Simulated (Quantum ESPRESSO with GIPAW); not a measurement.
# ¹⁹F NMR spectrum of CBrF₃, calculated

CBrF₃ (space group P2₁/c, No. 14). Shieldings were computed by the GIPAW method with PBEsol in Quantum ESPRESSO, after the atoms had been relaxed in the given cell. The axis gives shifts against the most shielded site, F(3), without a reference compound. The spectrum is drawn from the tensors for spinning at 50 kHz in 11.7 T, with lines 2.0 ppm wide; couplings between nuclei are left out.

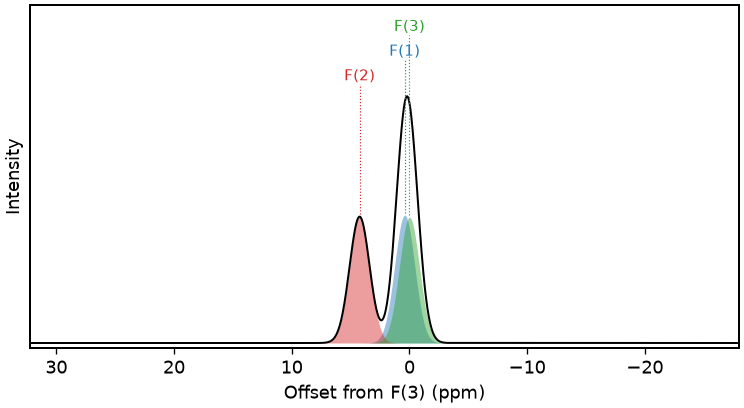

| site | neighbours | atoms in the computed cell | offset (ppm) |
| --- | --- | --- | --- |
| F(2) | one C at 1.34 Å | 4 | 4.2 |
| F(1) | one C at 1.34 Å | 4 | 0.4 |
| F(3) | one C at 1.34 Å | 4 | 0.0 |

The areas stand as 1 : 1 : 1, as the numbers of atoms on the sites do. F(3) is the most shielded site and therefore stands farthest to the right. F(1) and F(3) lie 0.4 ppm apart, less than the width of the lines, and run into one. Spinning sidebands, none over 10 % of the strongest line, lie outside the window.

Measured cost of this study's runs, whether or not they are used above (PBEsol, CBrF3, 20 atoms, k-mesh 2×3×2, cutoff 65 Ry), all on 8 MPI ranks of Arm Neoverse N1, shared host:

| program | run | wall time |
| --- | --- | --- |
| Quantum ESPRESSO's pw.x | SCF | 3 min |
| Quantum ESPRESSO's gipaw.x | NMR shieldings | 33 min |

Each time is that of one step. Some steps read the files of earlier runs, which need not all be listed here.

[This study's Quantum ESPRESSO runs used a patched development version (8.0dev).]
